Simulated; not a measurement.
# Molecular dynamics of CH$_{5}$AlBFOS (part 1 of 2)

The run: molecular dynamics of CH$_{5}$AlBFOS. Method and program: RKS revPBE-d3bj/6-31G*.

The geometry comes from this level: PBE0-D4/def2-TZVP.

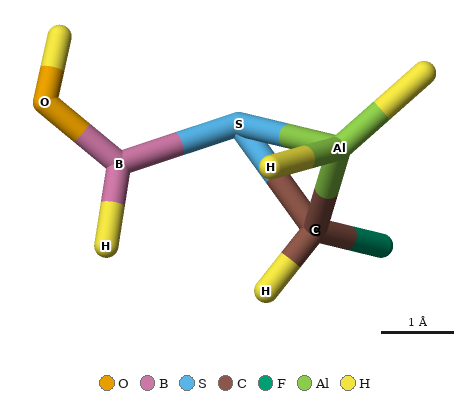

*The starting structure (stick view, seen at a tilt). Sticks mark near contacts.*

## The input
```yaml
crystal:
  periodic: [false, false, false]
  atoms:
    - {symbol: O, position_ang: [0.964292, -2.386981, 1.104237]}
    - {symbol: B, position_ang: [0.073943, -1.417998, 0.833436]}
    - {symbol: S, position_ang: [0.547190, 0.349687, 0.886708]}
    - {symbol: C, position_ang: [-0.935255, 1.170600, 0.072922]}
    - {symbol: F, position_ang: [-1.233568, 2.318964, 0.750399]}
    - {symbol: Al, position_ang: [0.259280, 1.107537, -1.499393]}
    - {symbol: H, position_ang: [1.857835, -2.089420, 1.299520]}
    - {symbol: H, position_ang: [-1.049900, -1.718819, 0.571294]}
    - {symbol: H, position_ang: [-1.762923, 0.466883, 0.176935]}
    - {symbol: H, position_ang: [1.262800, 2.302945, -1.743593]}
    - {symbol: H, position_ang: [0.081707, -0.160298, -2.431765]}
basis:
  gaussian: {orbitals: "6-31G*"}
hamiltonian: {xc: {name: revPBE}, dispersion: d3bj}
md: {timestep: 1 fs, n_steps: 50, ensemble: nvt_nose_hoover, temperature: 700, initial_velocities: maxwell_boltzmann, seed: 920}
```

Launched with:
```bash
dft run in.yaml --threads 4 --pin off --events-out ev --progress --plain --max-ram 10444MiB
```

## What the program printed
```
Functional definition: revPBE
  name "revPBE"
  cite "Zhang & Yang, Phys. Rev. Lett. 80, 890 (1998) doi:10.1103/PhysRevLett.80.890"
  cite "Perdew, Burke & Ernzerhof, Phys. Rev. Lett. 77, 3865 (1996) doi:10.1103/PhysRevLett.77.3865"
  parameter kappa = 1.245
  parameter beta = 0.06672455060314922
  exchange = pbe_x(kappa = kappa, mu = beta*pi^2/3)
  correlation = pbe_c(beta = beta)
1209 factors; their error is unknown
mean field evaluation 1: about -23979.2099 eV, gradient 5.5e1 eV
mean field evaluation 2: about -23960.7481 eV, gradient 1.1e2 eV
mean field evaluation 4: about -23985.1592 eV, gradient 7.1e0 eV
mean field evaluation 8: about -23985.2810 eV, gradient 1.6e-1 eV
mean field evaluation 16: about -23985.2110 eV, gradient 5.2e-4 eV
mean field -23985.21096738 eV, -881.4402452911 hartree, gradient 3.5e-5 eV, S^2 0.000000; 0 other end points of the search recorded, 0 dependent functions left out
the calculation of the forces begins
reference -23985.21102295 eV, -881.4402473336 hartree; 31, 31 occupied and 77, 77 virtual orbitals, 1209 factors
md step     0: t =     0.00 fs  T =   700.0 K  F+E_penalty+E_count = -23985.83990679 eV  E_kin = 0.814338 eV  conserved = -23985.02556879 eV  (29 SCF iters)
these checks for a lower state are left out or cut short: starts, cluster_reference, orbital_swaps, neighbouring_geometries, increment
1209 factors; their error is unknown
mean field -23985.20826913 eV, -881.4401461326 hartree, gradient 1.2e-5 eV, S^2 0.000000; 0 other end points of the search recorded, 0 dependent functions left out
the calculation of the forces begins
reference -23985.20832461 eV, -881.4401481713 hartree; 31, 31 occupied and 77, 77 virtual orbitals, 1209 factors
md step     1: t =     1.00 fs  T =   696.5 K  F+E_penalty+E_count = -23985.83567121 eV  E_kin = 0.810221 eV  conserved = -23985.02544993 eV  (31 SCF iters, 3 dispersion substeps)
[... from here on the SCF iterations and repeated set-up lines of each step are left out, up to the last step ...]
md step     2: t =     2.00 fs  T =   631.8 K  F+E_penalty+E_count = -23985.75802250 eV  E_kin = 0.735053 eV  conserved = -23985.02297249 eV  (31 SCF iters, 3 dispersion substeps)
md step     3: t =     3.00 fs  T =   534.8 K  F+E_penalty+E_count = -23985.64216087 eV  E_kin = 0.622196 eV  conserved = -23985.01998371 eV  (31 SCF iters, 3 dispersion substeps)
md step     4: t =     4.00 fs  T =   442.5 K  F+E_penalty+E_count = -23985.53292386 eV  E_kin = 0.514739 eV  conserved = -23985.01824276 eV  (31 SCF iters, 3 dispersion substeps)
md step     5: t =     5.00 fs  T =   377.6 K  F+E_penalty+E_count = -23985.45727756 eV  E_kin = 0.439276 eV  conserved = -23985.01812708 eV  (31 SCF iters, 3 dispersion substeps)
md step     6: t =     6.00 fs  T =   343.3 K  F+E_penalty+E_count = -23985.41776210 eV  E_kin = 0.399336 eV  conserved = -23985.01864987 eV  (31 SCF iters, 3 dispersion substeps)
md step     7: t =     7.00 fs  T =   334.6 K  F+E_penalty+E_count = -23985.40745232 eV  E_kin = 0.389242 eV  conserved = -23985.01856655 eV  (32 SCF iters, 3 dispersion substeps)
md step     8: t =     8.00 fs  T =   352.3 K  F+E_penalty+E_count = -23985.42758983 eV  E_kin = 0.409809 eV  conserved = -23985.01831249 eV  (31 SCF iters, 3 dispersion substeps)
md step     9: t =     9.00 fs  T =   397.2 K  F+E_penalty+E_count = -23985.48078413 eV  E_kin = 0.462083 eV  conserved = -23985.01946824 eV  (31 SCF iters, 3 dispersion substeps)
md step    10: t =    10.00 fs  T =   454.4 K  F+E_penalty+E_count = -23985.54943530 eV  E_kin = 0.528654 eV  conserved = -23985.02185910 eV  (31 SCF iters, 3 dispersion substeps)
md step    11: t =    11.00 fs  T =   494.4 K  F+E_penalty+E_count = -23985.59795942 eV  E_kin = 0.575207 eV  conserved = -23985.02421426 eV  (32 SCF iters, 3 dispersion substeps)
md step    12: t =    12.00 fs  T =   489.0 K  F+E_penalty+E_count = -23985.59254901 eV  E_kin = 0.568894 eV  conserved = -23985.02555075 eV  (31 SCF iters, 3 dispersion substeps)
md step    13: t =    13.00 fs  T =   426.7 K  F+E_penalty+E_count = -23985.51853139 eV  E_kin = 0.496407 eV  conserved = -23985.02445690 eV  (31 SCF iters, 3 dispersion substeps)
md step    14: t =    14.00 fs  T =   329.0 K  F+E_penalty+E_count = -23985.40010792 eV  E_kin = 0.382695 eV  conserved = -23985.02013964 eV  (32 SCF iters, 3 dispersion substeps)
md step    15: t =    15.00 fs  T =   252.5 K  F+E_penalty+E_count = -23985.30625751 eV  E_kin = 0.293751 eV  conserved = -23985.01557289 eV  (32 SCF iters, 3 dispersion substeps)
md step    16: t =    16.00 fs  T =   251.2 K  F+E_penalty+E_count = -23985.30456990 eV  E_kin = 0.292232 eV  conserved = -23985.01573695 eV  (32 SCF iters, 3 dispersion substeps)
md step    17: t =    17.00 fs  T =   323.7 K  F+E_penalty+E_count = -23985.39310260 eV  E_kin = 0.376549 eV  conserved = -23985.02037581 eV  (33 SCF iters, 3 dispersion substeps)
md step    18: t =    18.00 fs  T =   414.3 K  F+E_penalty+E_count = -23985.50229906 eV  E_kin = 0.481944 eV  conserved = -23985.02476693 eV  (30 SCF iters, 3 dispersion substeps)
md step    19: t =    19.00 fs  T =   464.7 K  F+E_penalty+E_count = -23985.56114631 eV  E_kin = 0.540630 eV  conserved = -23985.02567412 eV  (31 SCF iters, 3 dispersion substeps)
md step    20: t =    20.00 fs  T =   456.3 K  F+E_penalty+E_count = -23985.54833374 eV  E_kin = 0.530846 eV  conserved = -23985.02346444 eV  (31 SCF iters, 3 dispersion substeps)
md step    21: t =    21.00 fs  T =   410.0 K  F+E_penalty+E_count = -23985.49090050 eV  E_kin = 0.476970 eV  conserved = -23985.02071390 eV  (31 SCF iters, 3 dispersion substeps)
md step    22: t =    22.00 fs  T =   357.9 K  F+E_penalty+E_count = -23985.42797297 eV  E_kin = 0.416330 eV  conserved = -23985.01918044 eV  (30 SCF iters, 3 dispersion substeps)
md step    23: t =    23.00 fs  T =   319.9 K  F+E_penalty+E_count = -23985.38277812 eV  E_kin = 0.372162 eV  conserved = -23985.01885879 eV  (31 SCF iters, 3 dispersion substeps)
md step    24: t =    24.00 fs  T =   301.6 K  F+E_penalty+E_count = -23985.36070792 eV  E_kin = 0.350807 eV  conserved = -23985.01883134 eV  (30 SCF iters, 3 dispersion substeps)
md step    25: t =    25.00 fs  T =   304.5 K  F+E_penalty+E_count = -23985.36294734 eV  E_kin = 0.354269 eV  conserved = -23985.01832055 eV  (32 SCF iters, 3 dispersion substeps)
md step    26: t =    26.00 fs  T =   335.0 K  F+E_penalty+E_count = -23985.39727091 eV  E_kin = 0.389665 eV  conserved = -23985.01804353 eV  (32 SCF iters, 3 dispersion substeps)
md step    27: t =    27.00 fs  T =   394.2 K  F+E_penalty+E_count = -23985.46672618 eV  E_kin = 0.458619 eV  conserved = -23985.01949782 eV  (32 SCF iters, 3 dispersion substeps)
md step    28: t =    28.00 fs  T =   464.1 K  F+E_penalty+E_count = -23985.54934439 eV  E_kin = 0.539901 eV  conserved = -23985.02200197 eV  (33 SCF iters, 3 dispersion substeps)
md step    29: t =    29.00 fs  T =   513.9 K  F+E_penalty+E_count = -23985.60769873 eV  E_kin = 0.597806 eV  conserved = -23985.02382313 eV  (31 SCF iters, 3 dispersion substeps)
md step    30: t =    30.00 fs  T =   520.6 K  F+E_penalty+E_count = -23985.61468499 eV  E_kin = 0.605671 eV  conserved = -23985.02443317 eV  (32 SCF iters, 3 dispersion substeps)
md step    31: t =    31.00 fs  T =   479.0 K  F+E_penalty+E_count = -23985.56395771 eV  E_kin = 0.557296 eV  conserved = -23985.02355282 eV  (31 SCF iters, 3 dispersion substeps)
md step    32: t =    32.00 fs  T =   405.0 K  F+E_penalty+E_count = -23985.47369359 eV  E_kin = 0.471192 eV  conserved = -23985.02073155 eV  (30 SCF iters, 3 dispersion substeps)
md step    33: t =    33.00 fs  T =   336.8 K  F+E_penalty+E_count = -23985.38953951 eV  E_kin = 0.391801 eV  conserved = -23985.01713067 eV  (30 SCF iters, 3 dispersion substeps)
md step    34: t =    34.00 fs  T =   317.6 K  F+E_penalty+E_count = -23985.36498870 eV  E_kin = 0.369472 eV  conserved = -23985.01597597 eV  (31 SCF iters, 3 dispersion substeps)
md step    35: t =    35.00 fs  T =   361.0 K  F+E_penalty+E_count = -23985.41697623 eV  E_kin = 0.419961 eV  conserved = -23985.01862842 eV  (31 SCF iters, 3 dispersion substeps)
md step    36: t =    36.00 fs  T =   435.8 K  F+E_penalty+E_count = -23985.50657418 eV  E_kin = 0.506943 eV  conserved = -23985.02264810 eV  (31 SCF iters, 3 dispersion substeps)
md step    37: t =    37.00 fs  T =   491.6 K  F+E_penalty+E_count = -23985.57193059 eV  E_kin = 0.571917 eV  conserved = -23985.02470897 eV  (31 SCF iters, 3 dispersion substeps)
md step    38: t =    38.00 fs  T =   498.4 K  F+E_penalty+E_count = -23985.57719641 eV  E_kin = 0.579827 eV  conserved = -23985.02389740 eV  (32 SCF iters, 3 dispersion substeps)
md step    39: t =    39.00 fs  T =   460.6 K  F+E_penalty+E_count = -23985.52928784 eV  E_kin = 0.535858 eV  conserved = -23985.02177141 eV  (31 SCF iters, 3 dispersion substeps)
md step    40: t =    40.00 fs  T =   402.2 K  F+E_penalty+E_count = -23985.45775369 eV  E_kin = 0.467846 eV  conserved = -23985.01992054 eV  (33 SCF iters, 3 dispersion substeps)
md step    41: t =    41.00 fs  T =   346.4 K  F+E_penalty+E_count = -23985.39034984 eV  E_kin = 0.402998 eV  conserved = -23985.01885650 eV  (33 SCF iters, 3 dispersion substeps)
md step    42: t =    42.00 fs  T =   308.0 K  F+E_penalty+E_count = -23985.34373300 eV  E_kin = 0.358314 eV  conserved = -23985.01826942 eV  (32 SCF iters, 3 dispersion substeps)
md step    43: t =    43.00 fs  T =   295.7 K  F+E_penalty+E_count = -23985.32756670 eV  E_kin = 0.344021 eV  conserved = -23985.01768236 eV  (33 SCF iters, 3 dispersion substeps)
md step    44: t =    44.00 fs  T =   317.1 K  F+E_penalty+E_count = -23985.35088095 eV  E_kin = 0.368844 eV  conserved = -23985.01752356 eV  (31 SCF iters, 3 dispersion substeps)
md step    45: t =    45.00 fs  T =   372.5 K  F+E_penalty+E_count = -23985.41510222 eV  E_kin = 0.433341 eV  conserved = -23985.01881688 eV  (31 SCF iters, 3 dispersion substeps)
md step    46: t =    46.00 fs  T =   445.8 K  F+E_penalty+E_count = -23985.50058406 eV  E_kin = 0.518644 eV  conserved = -23985.02090749 eV  (33 SCF iters, 3 dispersion substeps)
md step    47: t =    47.00 fs  T =   511.0 K  F+E_penalty+E_count = -23985.57579344 eV  E_kin = 0.594516 eV  conserved = -23985.02252854 eV  (33 SCF iters, 3 dispersion substeps)
md step    48: t =    48.00 fs  T =   546.5 K  F+E_penalty+E_count = -23985.61581092 eV  E_kin = 0.635815 eV  conserved = -23985.02381271 eV  (32 SCF iters, 3 dispersion substeps)
md step    49: t =    49.00 fs  T =   537.5 K  F+E_penalty+E_count = -23985.60344004 eV  E_kin = 0.625283 eV  conserved = -23985.02464121 eV  (32 SCF iters, 3 dispersion substeps)
these checks for a lower state are left out or cut short: starts, cluster_reference, orbital_swaps, neighbouring_geometries, increment
1209 factors; their error is unknown
mean field -23984.92137695 eV, -881.4296030395 hartree, gradient 1.0e-5 eV, S^2 0.000000; 0 other end points of the search recorded, 0 dependent functions left out
the calculation of the forces begins
reference -23984.92143252 eV, -881.4296050814 hartree; 31, 31 occupied and 77, 77 virtual orbitals, 1209 factors
1209 factors; their error is unknown
mean field evaluation 416: about -23984.1205 eV, gradient 1.9e1 eV
mean field -23984.92137695 eV, -881.4296030395 hartree, gradient 1.2e-5 eV, S^2 0.000000; 1 other end points of the search recorded, 0 dependent functions left out
the calculation of the forces begins
reference -23984.92143252 eV, -881.4296050814 hartree; 31, 31 occupied and 77, 77 virtual orbitals, 1209 factors
md step    50: t =    50.00 fs  T =   479.7 K  F+E_penalty+E_count = -23985.53238356 eV  E_kin = 0.558102 eV  conserved = -23985.02330450 eV  (30 SCF iters, 3 dispersion substeps)
```

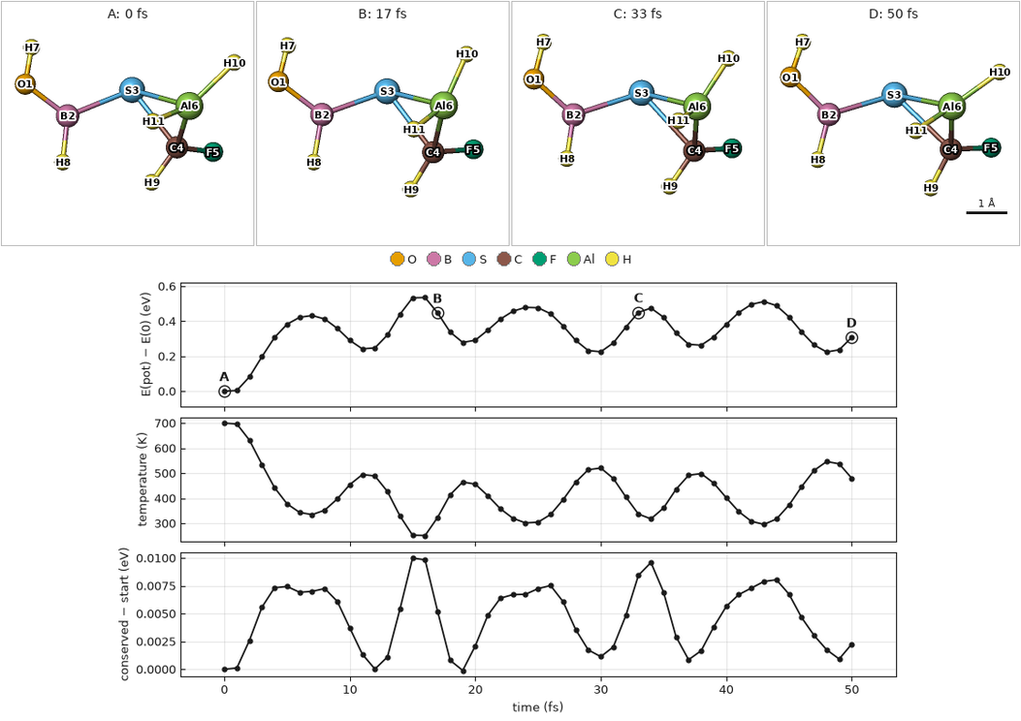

*Frames of the molecular dynamics (ball-and-stick, seen at a tilt) above the curves, on which the letters mark them.*

The trajectory kept here has 51 frames over 50 fs. The temperature starts at 700 K, ranges from 251 to 700 K and averages 418 K over the second half. The potential energy ends 0.308 eV above its first value. The conserved quantity stays within 0.01 eV. After an unweighted best fit of the last frame on the first, the root-mean-square displacement is 0.22 Å.

```
Total energy: -23985.53243912 eV, -881.4520591599 hartree
Atom 0 at     1.185774    -2.418179     1.021521 Å, force     0.602932     0.265775     0.286455 eV/Å
Atom 1 at     0.153011    -1.572477     0.761602 Å, force    -0.187573     0.399627     0.582564 eV/Å
Atom 2 at     0.420253     0.255097     0.966862 Å, force     0.245001     0.668287    -0.217472 eV/Å
Atom 3 at    -1.012442     1.335750     0.021716 Å, force    -1.068641     0.351904     0.877846 eV/Å
Atom 4 at    -1.178045     2.585438     0.658530 Å, force     0.473479    -1.114244    -0.329295 eV/Å
Atom 5 at     0.257599     1.036625    -1.437293 Å, force    -0.949710    -1.080730     0.209607 eV/Å
Atom 6 at     1.994205    -1.932807     1.342136 Å, force    -0.437561    -0.352195    -0.413284 eV/Å
Atom 7 at    -0.941510    -2.006922     0.644833 Å, force    -0.322209    -0.234837    -0.459394 eV/Å
Atom 8 at    -1.952005     0.767331     0.192626 Å, force     0.255322     0.002221    -0.010567 eV/Å
Atom 9 at     1.019417     2.266909    -1.775686 Å, force     1.255611     1.311294    -0.443441 eV/Å
Atom 10 at    -0.138360    -0.225023    -2.318238 Å, force     0.133349    -0.217102    -0.083020 eV/Å
Dipole moment:     0.152893    -0.251593     0.110454 e Å
```

## Trajectory as extended XYZ (Å, eV, eV/Å), 19 of the 51 frames kept, from step=0 to step=50
```
11
Properties=species:S:1:pos:R:3:forces:R:3 step=0 time_fs=0.0 energy=-23985.83991 temperature=700.0
O     0.9643   -2.3870    1.1042   -0.2862  -1.0055  -0.0185
B     0.0739   -1.4180    0.8334   -0.2819   0.2664  -0.0688
S     0.5472    0.3497    0.8867    0.6225   0.0914   0.3466
C    -0.9353    1.1706    0.0729   -0.2393  -0.0208  -0.4101
F    -1.2336    2.3190    0.7504   -0.1831   0.7077   0.3664
Al    0.2593    1.1075   -1.4994    0.0198   0.0435  -0.1627
H     1.8578   -2.0894    1.2995    0.7292   0.3281   0.1499
H    -1.0499   -1.7188    0.5713   -0.2069  -0.1025  -0.0433
H    -1.7629    0.4669    0.1769   -0.3371  -0.2809   0.0122
H     1.2628    2.3029   -1.7436    0.1767   0.1978  -0.0280
H     0.0817   -0.1603   -2.4318   -0.0138  -0.2251  -0.1438
11
Properties=species:S:1:pos:R:3:forces:R:3 step=3 time_fs=3.0 energy=-23985.64216 temperature=534.8
O     0.9761   -2.3935    1.0998    1.2667  -0.5583   0.3116
B     0.0951   -1.4218    0.8209   -1.1767   0.2518   0.1138
S     0.5386    0.3476    0.8890    0.5325   0.1893   0.2187
C    -0.9699    1.1768    0.0905   -0.0563  -0.9649  -1.1283
F    -1.2217    2.3332    0.7387   -0.4755   0.8817   0.6723
Al    0.2585    1.1010   -1.5018    0.7979   0.8001  -0.0460
H     1.8937   -2.0754    1.3263   -0.7382  -0.1894  -0.2613
H    -1.0783   -1.7030    0.6303    0.4552  -0.0823  -0.0899
H    -1.8104    0.4374    0.1675    0.2647   0.4852   0.1477
H     1.4643    2.3881   -1.5937   -1.0602  -1.1358  -0.0716
H    -0.0094   -0.2000   -2.4514    0.1899   0.3226   0.1332
```

Time and hardware: the run behind this (11 atoms in its input) needed 51 s on 4 threads of Intel Xeon Platinum 8375C. The host was shared with other jobs. The program was a development build.
